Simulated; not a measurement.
Geometry relaxation, with input and output: Mg₃O₅ (part 1 of 3)

- system: Mg₃O₅ (slab, 8 atoms in the cell)
- method: DFT PBE, scalar-relativistic, plane waves, PAW, PAW set soft_1, spin-polarised

The structure derives from an entry of the Crystallography Open Database. The input holds or restrains some coordinates. Forces given for the steps count only the free coordinates. Figures and captions count atoms from 1; the log counts them from 0 in places.

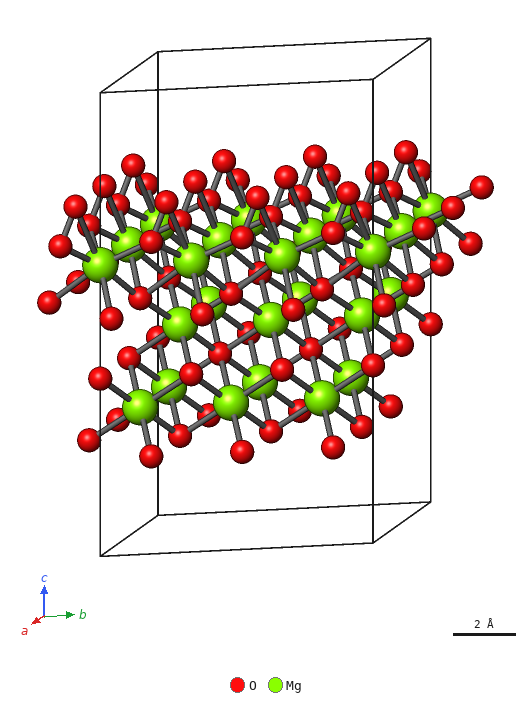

Figure 1. The structure as given in the input (ball-and-stick view of the 2 × 3 repeat of the cell, with the vacuum cut short, seen slightly off an axis; bonded neighbours outside the cell are drawn too). An atom can appear more than once, as a periodic image.

**Input**
```yaml
crystal:
  lattice:
    - [3.0085896345, 0.0, 0.0]
    - [-1.5042948172, 2.605515053, 0.0]
    - [0.0, 0.0, 22.6402161784]
  atoms:
    - { symbol: O, position: [0.3333333333, 0.6666666667, 0.1766767582] }
    - { symbol: Mg, position: [0.6666666667, 0.3333333333, 0.2309276348] }
    - { symbol: O, position: [0.0, 0.0, 0.2851785115] }
    - { symbol: Mg, position: [0.3333333333, 0.6666666667, 0.3403531132] }
    - { symbol: O, position: [0.6666666667, 0.3333333333, 0.3912489372] }
    - { symbol: Mg, position: [0.0, 0.0, 0.4520540599] }
    - { symbol: O, position: [0.3333333333, 0.6666666667, 0.4920543201] }
    - { symbol: O, position: [0.3333333333, 0.8333333333, 0.5491996401], spin: 2.0 }
basis:
  ecutwfc: 420
kpoints:
  mp_grid: { grid: [9, 9, 1] }
hamiltonian:
  xc: pbe
  pseudopotentials: { kind: paw, paw: { folder: soft_1 } }
scf:
  occupations: { method: gaussian, width: 0.05 }
output:
  forces: true
  eigenvalues: true
  populations: true
  write_density: true
  write_potential: true
  elf: true
  volumetric_format: npy
magnetization:
  spin_polarized: true
relax:
  adjacent_minimum: "off"
  f_tol: 0.025
  max_steps: 16
  constraints: [{ sites: [0, 1, 2, 3, 4, 5, 6] }, { sites: [7], fix: xy }]
efield:
  axis: 3
  dipole_correction: true
  ramp_width: 0.04
```

Launched with:
```bash
dft run input.yaml --threads 2 --pin off --max-ram 6144MiB --backend cpu --events-out ev --progress --plain --runs-dir out
```

**The program's output**
```
Engine: dft, x86_64-unknown-linux-gnu
Pseudopotentials: kind: paw
Pseudopotential: O, paw, valence charge 6, recommended cutoff 420 eV (normal), [file]
Pseudopotential: Mg, paw, valence charge 10, recommended cutoff 420 eV (normal), [file]
Functional definition: PBE
  parameter kappa = 0.804
  parameter beta = 0.06672455060314922
  exchange = pbe_x(kappa = kappa, mu = beta*pi^2/3)
  correlation = pbe_c(beta = beta)
Crystal: 8 atoms, lattice volume = 177.475 Å³
Basis set: ecut = 420 eV, 3351 PW (Γ), exchange–correlation on 48×48×320 points (8 copies of the dense FFT grid, shifted against one another)
Bands: 39, of which v1, the nominal top of the filled ones, is band 30 counted from 1 (29 counted from 0)
Symmetry: 1 space group operations
k-points: 41 of 81 (time reversal used)
Non-local potential: O, projectors of the file, l = 0: 2, l = 1: 2, l = 2: 1
Non-local potential: Mg, projectors of the file, l = 0: 3, l = 1: 2, l = 2: 1
PAW form: soft (Blöchl's): semilocal exchange-correlation on the pseudo side does not see the compensation charge
PAW one-centre angular grid: O, 110 points (default); XC on 64 Gauss nodes
PAW one-centre angular grid: Mg, 110 points (default); XC on 64 Gauss nodes
Initial density: superposition of atomic densities (neutral atoms: chi_scale 0, normalization atom)
Starting moments: Σ|m| = 2 μB on 1 of 8 sites
Initial wavefunctions: pseudopotential atomic-orbital guess
Functional: x = pbe(κ = 0.804, μ = 0.2195149727645171), c = pbe(β = 0.06672455060314922)
SCF iter   1: F=—  HF=-8615.431094 eV  |F-HF|=—  |Δ(HF+E_count)|=         —  Δρ=6.57e-2 (↑6.57e-2 ↓6.01e-2)  dr2=8.43e1  dr2_m=4.32e-1  M=2.000 μB ∫|m|=2.059 μB  β_m=0.30  ethr=3.10e-3  p=0.000 e·Å  D=2.25e-6 V/Å  ΔV_dip=-0.00 eV  dr2_dipole=3.96e1  V_vac-E_F(+/−)=8.95/8.95 eV  ⟨swp⟩=9.5  Hψ=17154  notcnv=0  defer=26
efield: sawtooth ramp at fractional position 0.8429 (placed from the atoms, in the widest stretch of the axis that holds none; the zero of the levels goes with the place), width 0.0400; the density the first Hamiltonian is built on has a dipole p = 0.000 e·Å; the dipole correction subtracts the counter field D = 2.25e-6 V/Å, which shifts the + side's vacuum level by -0.00 eV against the − side's; the planar-averaged density in the ramp window peaks in size at 5.4e-6 e/Å³
preconditioner: auto → none  [insulator: Δε(μ)=1.145 eV  Ē_g=16.235 eV  σ=0.050 eV  W_gap=1.00  n_scr=16 (ndim 8)  ℏωp=16.7 eV  f_vac=0.525  D(μ)=0.00/eV (n_scr^D=0)  ε∞_Penn≈2.1]
SCF iter   2: F=—  HF=-9096.429113 eV  |F-HF|=—  |Δ(HF+E_count)|=    4.81e2  Δρ=2.98e-1 (↑2.67e-1 ↓2.98e-1)  dr2=1.28e4  dr2_m=3.28e0  M=0.392 μB ∫|m|=0.422 μB  β_m=0.30  ethr=3.10e-3  p=2.645 e·Å  D=2.70e0 V/Å  ΔV_dip=-61.05 eV  dr2_dipole=1.32e4  V_vac-E_F(+/−)=-13.52/47.52 eV  ⟨swp⟩=28.9  Hψ=60153  notcnv=0  defer=481  κ⁻¹=1.0e0(r=1)
preconditioner: auto → LDOS  [metal: Δε(μ)=0.005 eV  Ē_g=19.105 eV  σ=0.050 eV  W_gap=0.06  n_scr=16 (ndim 8)  ℏωp=18.5 eV  f_vac=0.528  D(μ)=4.09/eV (n_scr^D=14)]
spin=Collinear: LDOS preconditioning applied to the charge; magnetization (m = ρ↑ − ρ↓) channel mixes plain (no charge-response kernel on spin).
SCF iter   3: F=—  HF=-8630.535553 eV  |F-HF|=—  |Δ(HF+E_count)|=    4.66e2  Δρ=1.36e-1 (↑1.09e-1 ↓1.36e-1)  dr2=7.10e2  dr2_m=1.12e0  M=0.047 μB ∫|m|=0.213 μB  β_m=0.30  ethr=3.10e-3  p=0.393 e·Å  D=4.01e-1 V/Å  ΔV_dip=-9.08 eV  dr2_dipole=3.84e2  V_vac-E_F(+/−)=0.98/10.06 eV  ⟨swp⟩=17.4  Hψ=30501  notcnv=0  defer=331  κ⁻¹=6.8e-3(r=2)
SCF iter   4: F=—  HF=-8611.387201 eV  |F-HF|=—  |Δ(HF+E_count)|=    1.91e1  Δρ=6.25e-2 (↑4.43e-2 ↓6.25e-2)  dr2=6.81e1  dr2_m=4.80e-1  M=-0.002 μB ∫|m|=0.173 μB  β_m=0.30  ethr=3.10e-3  p=-0.030 e·Å  D=-3.02e-2 V/Å  ΔV_dip=0.68 eV  dr2_dipole=3.19e1  V_vac-E_F(+/−)=11.29/10.67 eV  ⟨swp⟩=10.1  Hψ=10884  notcnv=0  defer=274  κ⁻¹=7.9e-5(r=3)
SCF iter   5: F=—  HF=-8609.900604 eV  |F-HF|=—  |Δ(HF+E_count)|=    1.49e0  Δρ=5.16e-2 (↑3.64e-2 ↓5.16e-2)  dr2=6.29e1  dr2_m=6.60e-1  M=1.436 μB ∫|m|=1.448 μB  β_m=1.00  ethr=3.10e-3  p=-0.097 e·Å  D=-9.87e-2 V/Å  ΔV_dip=2.24 eV  dr2_dipole=3.66e1  V_vac-E_F(+/−)=12.32/10.14 eV  ⟨swp⟩=8.2  Hψ=8395  notcnv=0  defer=229  κ⁻¹=3.8e-5(r=4)
SCF iter   6: F=—  HF=-8609.038712 eV  |F-HF|=—  |Δ(HF+E_count)|=   8.62e-1  Δρ=6.09e-2 (↑2.65e-2 ↓6.09e-2)  dr2=6.05e1  dr2_m=1.43e0  M=0.008 μB ∫|m|=0.202 μB  β_m=0.30  ethr=3.10e-3  p=-0.126 e·Å  D=-1.28e-1 V/Å  ΔV_dip=2.91 eV  dr2_dipole=3.04e1  V_vac-E_F(+/−)=12.96/10.14 eV  ⟨swp⟩=7.0  Hψ=7413  notcnv=0  defer=216  κ⁻¹=5.3e-6(r=5)
SCF iter   7: F=—  HF=-8608.841086 eV  |F-HF|=—  |Δ(HF+E_count)|=   1.98e-1  Δρ=2.64e-2 (↑1.47e-2 ↓2.64e-2)  dr2=1.56e1  dr2_m=2.43e-1  M=1.528 μB ∫|m|=1.542 μB  β_m=1.00  ethr=3.10e-3  p=-0.131 e·Å  D=-1.34e-1 V/Å  ΔV_dip=3.03 eV  dr2_dipole=1.05e1  V_vac-E_F(+/−)=12.92/9.97 eV  ⟨swp⟩=4.8  Hψ=5012  notcnv=0  defer=231  κ⁻¹=4.5e-6(r=6)
SCF iter   8: F=—  HF=-8608.572045 eV  |F-HF|=—  |Δ(HF+E_count)|=   2.69e-1  Δρ=1.05e-2 (↑1.05e-2 ↓7.07e-3)  dr2=3.18e0  dr2_m=3.57e-2  M=1.254 μB ∫|m|=1.285 μB  β_m=0.30  ethr=3.10e-3  p=-0.119 e·Å  D=-1.21e-1 V/Å  ΔV_dip=2.75 eV  dr2_dipole=2.62e0  V_vac-E_F(+/−)=12.53/9.86 eV  ⟨swp⟩=3.5  Hψ=4669  notcnv=0  defer=195  κ⁻¹=2.0e-7(r=7)
SCF iter   9: F=—  HF=-8609.306011 eV  |F-HF|=—  |Δ(HF+E_count)|=   7.34e-1  Δρ=6.04e-2 (↑2.53e-2 ↓6.04e-2)  dr2=5.96e1  dr2_m=1.50e0  M=0.023 μB ∫|m|=0.231 μB  β_m=0.30  ethr=3.10e-3  p=-0.079 e·Å  D=-8.05e-2 V/Å  ΔV_dip=1.82 eV  dr2_dipole=3.09e1  V_vac-E_F(+/−)=11.80/10.06 eV  ⟨swp⟩=4.9  Hψ=4361  notcnv=0  defer=256  κ⁻¹=1.6e-7(r=8)
SCF iter  10: F=—  HF=-8609.502860 eV  |F-HF|=—  |Δ(HF+E_count)|=   1.97e-1  Δρ=5.23e-2 (↑2.23e-2 ↓5.23e-2)  dr2=5.92e1  dr2_m=7.29e-1  M=0.101 μB ∫|m|=0.256 μB  β_m=0.30  ethr=3.10e-3  p=-0.073 e·Å  D=-7.47e-2 V/Å  ΔV_dip=1.69 eV  dr2_dipole=3.08e1  V_vac-E_F(+/−)=11.68/10.07 eV  ⟨swp⟩=3.0  Hψ=4389  notcnv=0  defer=176  κ⁻¹=2.1e-7(r=8)
SCF iter  11: F=—  HF=-8609.232625 eV  |F-HF|=—  |Δ(HF+E_count)|=   2.70e-1  Δρ=5.06e-2 (↑1.72e-2 ↓5.06e-2)  dr2=5.74e1  dr2_m=5.21e-1  M=0.456 μB ∫|m|=0.568 μB  β_m=0.30  ethr=3.10e-3  p=-0.080 e·Å  D=-8.21e-2 V/Å  ΔV_dip=1.86 eV  dr2_dipole=3.00e1  V_vac-E_F(+/−)=11.85/10.07 eV  ⟨swp⟩=2.3  Hψ=3388  notcnv=0  defer=167  κ⁻¹=9.6e-7(r=8)
SCF iter  12: F=—  HF=-8608.507961 eV  |F-HF|=—  |Δ(HF+E_count)|=   7.25e-1  Δρ=1.89e-2 (↑1.13e-2 ↓1.89e-2)  dr2=3.16e0  dr2_m=2.57e-1  M=1.281 μB ∫|m|=1.290 μB  β_m=1.00  ethr=3.10e-3  p=-0.030 e·Å  D=-3.10e-2 V/Å  ΔV_dip=0.70 eV  dr2_dipole=2.16e0  V_vac-E_F(+/−)=10.50/9.84 eV  ⟨swp⟩=6.2  Hψ=5944  notcnv=0  defer=208  κ⁻¹=1.4e-6(r=8)
SCF iter  13: F=—  HF=-8608.558580 eV  |F-HF|=—  |Δ(HF+E_count)|=   5.06e-2  Δρ=1.14e-2 (↑9.87e-3 ↓1.14e-2)  dr2=3.18e0  dr2_m=7.94e-2  M=1.612 μB ∫|m|=1.630 μB  β_m=1.00  ethr=3.10e-3  p=-0.007 e·Å  D=-6.85e-3 V/Å  ΔV_dip=0.16 eV  dr2_dipole=2.21e0  V_vac-E_F(+/−)=9.90/9.78 eV  ⟨swp⟩=3.6  Hψ=4086  notcnv=0  defer=170  κ⁻¹=2.5e-6(r=8)
SCF iter  14: F=—  HF=-8608.583597 eV  |F-HF|=—  |Δ(HF+E_count)|=   2.50e-2  Δρ=1.39e-2 (↑1.39e-2 ↓8.17e-3)  dr2=4.56e0  dr2_m=7.50e-2  M=1.897 μB ∫|m|=1.921 μB  β_m=1.20  ethr=3.10e-3  p=0.087 e·Å  D=8.89e-2 V/Å  ΔV_dip=-2.01 eV  dr2_dipole=2.69e0  V_vac-E_F(+/−)=7.68/9.70 eV  ⟨swp⟩=5.7  Hψ=5052  notcnv=0  defer=190
Mixer restart at iter 14: flushing history
spin-set hold released at iteration 14 (site moments contracting): the magnetisation degrees of freedom join the quasi-Newton model from the next iteration; the mixer history was flushed
SCF iter  15: F=—  HF=-8608.621401 eV  |F-HF|=—  |Δ(HF+E_count)|=   3.78e-2  Δρ=1.04e-2 (↑1.04e-2 ↓7.15e-3)  dr2=1.31e-1  dr2_m=1.20e-1  M=2.000 μB ∫|m|=2.037 μB  β_m=0.65  ethr=3.10e-3  p=0.097 e·Å  D=9.87e-2 V/Å  ΔV_dip=-2.23 eV  dr2_dipole=7.83e-2  V_vac-E_F(+/−)=7.41/9.65 eV  ⟨swp⟩=2.8  Hψ=4129  notcnv=0  defer=161
density mixer auto → msr1: a metal under ldos (density of states about μ 1.65 of a free-electron gas's, 16 screened modes)
SCF iter  16: F=—  HF=-8608.813348 eV  |F-HF|=—  |Δ(HF+E_count)|=   1.92e-1  Δρ=2.73e-2 (↑3.46e-3 ↓2.73e-2)  dr2=7.90e0  dr2_m=3.78e-1  M=2.000 μB ∫|m|=2.058 μB  β_m=0.65  ethr=2.19e-4  p=0.104 e·Å  D=1.06e-1 V/Å  ΔV_dip=-2.41 eV  dr2_dipole=4.63e0  V_vac-E_F(+/−)=7.18/9.58 eV  ⟨swp⟩=5.8  Hψ=5933  notcnv=0  defer=188
SCF iter  17: F=—  HF=-8608.901148 eV  |F-HF|=—  |Δ(HF+E_count)|=   8.78e-2  Δρ=4.09e-2 (↑8.40e-3 ↓4.09e-2)  dr2=2.66e1  dr2_m=5.46e-1  M=2.000 μB ∫|m|=2.065 μB  β_m=0.82  ethr=2.19e-4  p=0.087 e·Å  D=8.90e-2 V/Å  ΔV_dip=-2.02 eV  dr2_dipole=1.56e1  V_vac-E_F(+/−)=7.26/9.27 eV  ⟨swp⟩=7.2  Hψ=6932  notcnv=0  defer=199  recentre
SCF iter  18: F=—  HF=-8608.798457 eV  |F-HF|=—  |Δ(HF+E_count)|=   1.03e-1  Δρ=2.19e-2 (↑4.00e-3 ↓2.19e-2)  dr2=8.66e0  dr2_m=1.53e-1  M=2.000 μB ∫|m|=2.048 μB  β_m=0.91  ethr=2.19e-4  p=0.083 e·Å  D=8.48e-2 V/Å  ΔV_dip=-1.92 eV  dr2_dipole=5.10e0  V_vac-E_F(+/−)=7.32/9.24 eV  ⟨swp⟩=5.6  Hψ=5314  notcnv=0  defer=174
SCF iter  19: F=—  HF=-8608.806204 eV  |F-HF|=—  |Δ(HF+E_count)|=   7.75e-3  Δρ=1.53e-2 (↑2.37e-3 ↓1.53e-2)  dr2=2.58e0  dr2_m=1.04e-1  M=2.000 μB ∫|m|=2.065 μB  β_m=0.84  ethr=2.19e-4  p=0.075 e·Å  D=7.68e-2 V/Å  ΔV_dip=-1.74 eV  dr2_dipole=1.49e0  V_vac-E_F(+/−)=7.51/9.24 eV  ⟨swp⟩=6.1  Hψ=5531  notcnv=0  defer=204
SCF iter  20: F=—  HF=-8608.798877 eV  |F-HF|=—  |Δ(HF+E_count)|=   7.33e-3  Δρ=7.88e-3 (↑6.11e-4 ↓7.88e-3)  dr2=6.34e-1  dr2_m=2.70e-2  M=2.000 μB ∫|m|=2.061 μB  β_m=0.92  ethr=2.19e-4  p=0.082 e·Å  D=8.33e-2 V/Å  ΔV_dip=-1.89 eV  dr2_dipole=3.70e-1  V_vac-E_F(+/−)=7.41/9.30 eV  ⟨swp⟩=4.7  Hψ=4597  notcnv=0  defer=189
SCF iter  21: F=—  HF=-8608.799884 eV  |F-HF|=—  |Δ(HF+E_count)|=   1.01e-3  Δρ=3.89e-3 (↑3.50e-4 ↓3.89e-3)  dr2=2.27e-1  dr2_m=5.79e-3  M=2.000 μB ∫|m|=2.051 μB  β_m=0.88  ethr=2.19e-4  p=0.092 e·Å  D=9.39e-2 V/Å  ΔV_dip=-2.13 eV  dr2_dipole=1.33e-1  V_vac-E_F(+/−)=7.35/9.47 eV  ⟨swp⟩=5.2  Hψ=5022  notcnv=0  defer=220
SCF iter  22: F=—  HF=-8608.799407 eV  |F-HF|=—  |Δ(HF+E_count)|=   4.78e-4  Δρ=2.80e-3 (↑2.37e-4 ↓2.80e-3)  dr2=1.03e-1  dr2_m=2.93e-3  M=2.000 μB ∫|m|=2.052 μB  β_m=0.81  ethr=2.19e-4  p=0.093 e·Å  D=9.45e-2 V/Å  ΔV_dip=-2.14 eV  dr2_dipole=6.02e-2  V_vac-E_F(+/−)=7.35/9.49 eV  ⟨swp⟩=2.0  Hψ=3584  notcnv=0  defer=167
SCF iter  23: F=—  HF=-8608.798874 eV  |F-HF|=—  |Δ(HF+E_count)|=   5.32e-4  Δρ=1.50e-3 (↑9.79e-5 ↓1.50e-3)  dr2=2.59e-2  dr2_m=8.61e-4  M=2.000 μB ∫|m|=2.053 μB  β_m=0.84  ethr=1.72e-4  p=0.092 e·Å  D=9.42e-2 V/Å  ΔV_dip=-2.13 eV  dr2_dipole=1.52e-2  V_vac-E_F(+/−)=7.36/9.49 eV  ⟨swp⟩=1.9  Hψ=3191  notcnv=0  defer=169
SCF iter  24: F=—  HF=-8608.798681 eV  |F-HF|=—  |Δ(HF+E_count)|=   1.93e-4  Δρ=4.43e-4 (↑5.66e-5 ↓4.43e-4)  dr2=2.54e-3  dr2_m=7.40e-5  M=2.000 μB ∫|m|=2.054 μB  β_m=0.69  ethr=4.31e-5  p=0.091 e·Å  D=9.31e-2 V/Å  ΔV_dip=-2.11 eV  dr2_dipole=1.47e-3  V_vac-E_F(+/−)=7.36/9.47 eV  ⟨swp⟩=2.4  Hψ=3451  notcnv=0  defer=167
SCF iter  25: F=—  HF=-8608.798635 eV  |F-HF|=—  |Δ(HF+E_count)|=   4.65e-5  Δρ=2.62e-4 (↑4.02e-5 ↓2.62e-4)  dr2=6.11e-4  dr2_m=2.64e-5  M=2.000 μB ∫|m|=2.055 μB  β_m=0.85  ethr=4.23e-6  p=0.091 e·Å  D=9.32e-2 V/Å  ΔV_dip=-2.11 eV  dr2_dipole=3.61e-4  V_vac-E_F(+/−)=7.36/9.47 eV  ⟨swp⟩=2.2  Hψ=3970  notcnv=0  defer=165
SCF iter  26: F=-8608.798626 eV  HF=-8608.798628 eV  |F-HF|=1.80e-6  |Δ(HF+E_count)|=   6.86e-6  Δρ=3.20e-5 (↑2.54e-5 ↓3.20e-5)  dr2=5.24e-6  dr2_m=3.39e-7  M=2.000 μB ∫|m|=2.055 μB  ethr=2.60e-8  p=0.091 e·Å  D=9.28e-2 V/Å  ΔV_dip=-2.10 eV  dr2_dipole=7.88e-7  V_vac-E_F(+/−)=7.36/9.46 eV  ⟨swp⟩=36.0  Hψ=45176  notcnv=0
SCF 1 converged in 26 iterations: F = -8608.798626 eV  dr2 = 5.24e-6
  greatest PAW one-centre occupation: 1.000 electrons in one spin orbital (limit 2), on the Mg atom at site 5 (counted from 0), in its partial waves of l = 0
relax step   1: F+E_penalty+E_count = -8608.79862619 eV  Δ(F+E_penalty+E_count) = +0.000e0 eV  max|allowed force component| = 2.233e-1 eV/Å  Δτ_max = 0.0000 Å  (26 SCF iters, dr2 threshold 1.56e-5 eV, accepted)
Initial density: handed on by an earlier stage of this run
Starting moments: Σ|m| = 2 μB on 1 of 8 sites; this step starts from the density that it was given
Initial wavefunctions: those handed on with the density
iter 1 solved again at ethr=1.05e-6 eV; its pass at ethr=3.10e-3 eV (dr2=6.32e-4 eV) is discarded
```

The PBE relaxation behind this (8 atoms in its input) took 79 s (wall time) on 2 threads of Intel Xeon 6975P-C (Granite Rapids), with a peak memory of 0.75 GiB. The host was shared, and the program was a development build.
